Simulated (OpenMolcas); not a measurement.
**Nb²⁺ among point charges: CASSCF levels and susceptibility**

How does a field of 6 point charges split the states of Nb²⁺, and what χT follows?

Method: state-averaged CASSCF, spin-orbit coupling by RASSI with atomic mean-field integrals. Code: OpenMolcas 26.06.

1 further run of the same task is left out (it didn't finish).

## 1. The system

| Quantity | Value |
| --- | --- |
| Species | Nb²⁺ (niobium, Z = 41, 39 electrons) |
| Basis | ANO-RCC-VDZP [6s5p3d1f], 43 functions |
| Scalar Hamiltonian | DKH2, point nucleus |
| Inactive shells | 1s 2s 2p 3s 3p 3d 4s 4p |
| Active space | 3 electrons in 5 orbitals (4d) |
| Some configurations of this space | 4d3 |
| Orbitals | optimised for each spin and parity, averaged over all roots |

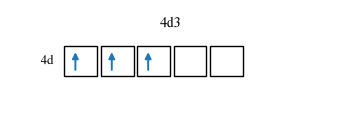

Occupation of the outer shells (arrows by Hund's rule).

The ion sits among 6 point charges of -1 e arranged as a trigonal prism (D3h), 2.1 Å from the ion, with a polar angle of 56.0° against the regular 49.1°. The active orbitals were held to one l.

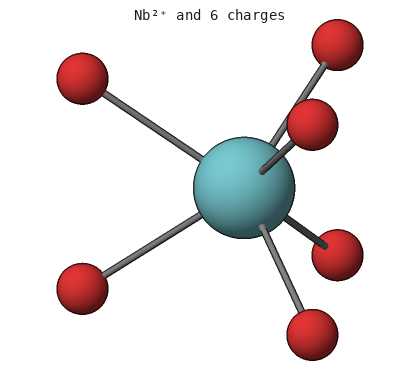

The ion and the point charges (red).

The work runs as a chain of OpenMolcas steps in one folder; each step below is one input file. Labels, J, g values, rates, χT and fits are worked out afterwards by a script from the matrices that RASSI stores.

## 2. GATEWAY and SEWARD: basis and integrals

File a.inp:

```
&GATEWAY
Coord
1

Nb 0.0 0.0 0.0
Basis=ANO-RCC-VDZP
Group=NoSym
NoMove
AngMom=0.0 0.0 0.0
AMFI
XField
6 Angstrom 0
1.740446 0.000000 1.175095 -1.000000
-0.870223 1.507270 1.175095 -1.000000
-0.870223 -1.507270 1.175095 -1.000000
1.740446 0.000000 -1.175095 -1.000000
-0.870223 1.507270 -1.175095 -1.000000
-0.870223 -1.507270 -1.175095 -1.000000
&SEWARD
```

Command:

```sh
$ OMP_NUM_THREADS=1 MOLCAS_MEM=1689 MOLCAS_PROJECT=a pymolcas a.inp > a.log
```

What it wrote:

```text
Basis set label: NB.ANO-RCC...6S5P3D1F.

      Electronic valence basis set:
      ------------------
      Associated Effective Charge  41.000000 au
      Associated Actual Charge     41.000000 au
      Nuclear Model: Point charge

      Shell  nPrim  nBasis  Cartesian Spherical Contaminant
         s      21       6        X
         p      18       5        X
         d      13       3                 X
         f       6       1                 X
                  Relativistic Douglas-Kroll-Hess integrals:
                    - DKH order of Hamiltonian: 2
                    - DKH order of Properties : 0
                  Atomic mean-field integrals
```

## 3. Reference wave functions, quartets, 10 roots

File a.inp:

```
&RASSCF
FileOrb=start.orb
Symmetry=1
Spin=4
nActEl=3 0 0
Inactive=18
Ras2=5
CIRoot=10 10 1
SDav=10
CIMx=300
Iter=120 100
PrWF=0.3
OrbListing=Nothing
MaxOrb=0
SupSym
1
15 10 11 12 13 14 19 20 21 22 23 32 33 34 35 36
>>> COPY $Project.JobIph JOB001
```

start.orb holds the contracted functions of the basis, ordered by shell, or the orbitals of the step before.

What it wrote:

```text
Wave function specifications:
      -----------------------------

      Number of closed shell electrons          36
      Number of electrons in active shells       3
      Max number of holes in RAS1 space          0
      Max nr of electrons in RAS3 space          0
      Number of inactive orbitals               18
      Number of active orbitals                  5
      Number of secondary orbitals              20
      Spin quantum number                      1.5
      State symmetry                             1
Orbital specifications:
      -----------------------

      Symmetry species                           1
                                                 a
      Frozen orbitals                            0
      Inactive orbitals                         18
      Active orbitals                            5
      RAS1 orbitals                              0
      RAS2 orbitals                              5
      RAS3 orbitals                              0
      Secondary orbitals                        20
      Deleted orbitals                           0
      Number of basis functions                 43
      Number of CSFs                            10
      Number of root(s) required                10
      Iter CI   SX   CI       RASSCF       Energy    max ROT     max BLB   max BLB  Level Ln srch  Step   QN
          iter iter root      energy       change     param      element    value   shift minimum  type update
 Nr of preliminary CI iterations:   1
      Total energies have been shifted. Add                -3000.00 au
        1   1    6    0  -819.09497630    0.00E+00   1.42E-01*  16  29 1 -8.57E-02*  0.03   0.00    SX    NO
        2   1    6    0  -819.11605775   -2.11E-02*  5.89E-02   18  31 1  5.98E-02*  0.09   0.00    SX    NO
        3   1    6    0  -819.11947709   -3.42E-03*  2.28E-02   16  29 1 -2.26E-02*  0.05   0.00    SX    NO
        4   1    5    0  -819.12013784   -6.61E-04*  1.19E-02   18  31 1  1.17E-02*  0.07   0.00    SX    NO
        5   1    5    0  -819.12029840   -1.61E-04*  3.72E-03   16  29 1 -5.57E-03*  0.06   0.67    QN   YES
        6   1    4    0  -819.12034734   -4.89E-05*  5.65E-05   16  29 1 -6.46E-05   0.06   1.01    QN   YES
        7   1    3    0  -819.12034735   -8.83E-09   2.50E-06   18  40 1  3.10E-06   0.06   1.01    QN   YES
      Convergence after  7 iterations
        8   1    3    0  -819.12034735   -2.77E-11   2.50E-06   18  40 1  6.83E-07   0.06   1.01    QN   YES
      Natural orbitals and occupation numbers for root  1
      sym 1:   0.886809   0.113191   1.000000   0.113191   0.886809
      Natural orbitals and occupation numbers for root  2
      sym 1:   0.500001   0.499999   1.000000   0.499999   0.500001
      Natural orbitals and occupation numbers for root  3
      sym 1:   0.499999   0.499999   1.000000   0.500001   0.500001
::    RASSCF root number  1 Total energy:  -3819.15186699
::    RASSCF root number  2 Total energy:  -3819.14558548
::    RASSCF root number  3 Total energy:  -3819.14558548
::    RASSCF root number  4 Total energy:  -3819.13849944
::    RASSCF root number  5 Total energy:  -3819.13849943
::    RASSCF root number  6 Total energy:  -3819.11242317
::    RASSCF root number  7 Total energy:  -3819.11242316
::    RASSCF root number  8 Total energy:  -3819.09263436
::    RASSCF root number  9 Total energy:  -3819.08297798
::    RASSCF root number 10 Total energy:  -3819.08297797
```

## 4. CASSCF: doublets, 40 roots

File a.inp:

```
&RASSCF
FileOrb=start.orb
Symmetry=1
Spin=2
nActEl=3 0 0
Inactive=18
Ras2=5
CIRoot=40 40 1
SDav=40
CIMx=300
Iter=120 100
PrWF=0.3
OrbListing=Nothing
MaxOrb=0
SupSym
1
15 10 11 12 13 14 19 20 21 22 23 32 33 34 35 36
>>> COPY $Project.JobIph JOB002
```

Command:

```sh
$ OMP_NUM_THREADS=1 MOLCAS_MEM=1689 MOLCAS_PROJECT=a pymolcas a.inp > a.log
```

What it wrote:

```text
Wave function specifications:
      -----------------------------

      Number of closed shell electrons          36
      Number of electrons in active shells       3
      Max number of holes in RAS1 space          0
      Max nr of electrons in RAS3 space          0
      Number of inactive orbitals               18
      Number of active orbitals                  5
      Number of secondary orbitals              20
      Spin quantum number                      0.5
      State symmetry                             1
Orbital specifications:
      -----------------------

      Symmetry species                           1
                                                 a
      Frozen orbitals                            0
      Inactive orbitals                         18
      Active orbitals                            5
      RAS1 orbitals                              0
      RAS2 orbitals                              5
      RAS3 orbitals                              0
      Secondary orbitals                        20
      Deleted orbitals                           0
      Number of basis functions                 43
      Number of CSFs                            40
      Number of root(s) required                40
      Iter CI   SX   CI       RASSCF       Energy    max ROT     max BLB   max BLB  Level Ln srch  Step   QN
          iter iter root      energy       change     param      element    value   shift minimum  type update
 Nr of preliminary CI iterations:   1
      Total energies have been shifted. Add                -3000.00 au
        1   1    4    0  -819.05088451    0.00E+00  -2.08E-02   22  35 1 -6.99E-03*  0.06   0.00    SX    NO
        2   1    5    0  -819.05148393   -5.99E-04*  6.90E-03   16  31 1 -1.03E-02*  0.05   0.00    SX    NO
        3   1    5    0  -819.05156523   -8.13E-05*  4.13E-03   16  31 1  3.57E-03*  0.05   0.00    SX    NO
        4   1    5    0  -819.05158508   -1.99E-05*  2.03E-03   16  31 1 -2.18E-03*  0.05   0.00    SX    NO
        5   1    5    0  -819.05159034   -5.26E-06*  7.09E-04   16  31 1  1.08E-03*  0.05   0.66    QN   YES
        6   1    3    0  -819.05159230   -1.96E-06*  6.59E-06   16  28 1  5.96E-06   0.05   1.00    QN   YES
        7   1    3    0  -819.05159230   -1.68E-10   9.42E-07   16  28 1  1.70E-06   0.05   1.21    QN   YES
      Convergence after  7 iterations
        8   1    3    0  -819.05159230   -5.91E-12   9.42E-07   16  28 1  6.07E-08   0.05   1.21    QN   YES
      Natural orbitals and occupation numbers for root  1
      sym 1:   0.073046   0.987384   1.881939   0.028815   0.028815
      Natural orbitals and occupation numbers for root  2
      sym 1:   0.987384   0.073046   1.881939   0.028815   0.028815
      Natural orbitals and occupation numbers for root  3
      sym 1:   0.984903   0.984895   0.969798   0.030202   0.030202
::    RASSCF root number  1 Total energy:  -3819.11827653
::    RASSCF root number  2 Total energy:  -3819.11827652
::    RASSCF root number  3 Total energy:  -3819.09848542
::    RASSCF root number  4 Total energy:  -3819.09848542
::    RASSCF root number  5 Total energy:  -3819.09567276
::    RASSCF root number  6 Total energy:  -3819.09567276
::    RASSCF root number  7 Total energy:  -3819.09420674
::    RASSCF root number  8 Total energy:  -3819.09391335
::    RASSCF root number  9 Total energy:  -3819.09391335
::    RASSCF root number 10 Total energy:  -3819.08642214
::    RASSCF root number 11 Total energy:  -3819.08642214
::    RASSCF root number 12 Total energy:  -3819.08608404
::    RASSCF root number 13 Total energy:  -3819.07635329
::    RASSCF root number 14 Total energy:  -3819.07635329
::    RASSCF root number 15 Total energy:  -3819.06585037
::    RASSCF root number 16 Total energy:  -3819.06585037
::    RASSCF root number 17 Total energy:  -3819.06226676
::    RASSCF root number 18 Total energy:  -3819.06226676
::    RASSCF root number 19 Total energy:  -3819.05870630
::    RASSCF root number 20 Total energy:  -3819.05869045
::    RASSCF root number 21 Total energy:  -3819.05869045
::    RASSCF root number 22 Total energy:  -3819.05525092
::    RASSCF root number 23 Total energy:  -3819.05525092
::    RASSCF root number 24 Total energy:  -3819.05427454
::    RASSCF root number 25 Total energy:  -3819.05263679
::    RASSCF root number 26 Total energy:  -3819.05263679
::    RASSCF root number 27 Total energy:  -3819.04764364
::    RASSCF root number 28 Total energy:  -3819.04764364
::    RASSCF root number 29 Total energy:  -3819.02716610
::    RASSCF root number 30 Total energy:  -3819.02716610
```

(Continued in part 2 of 2.)

Timing: the OpenMolcas run behind this needed 9.1 s (wall time) on one thread of Arm Neoverse V2. The host was shared with other jobs.
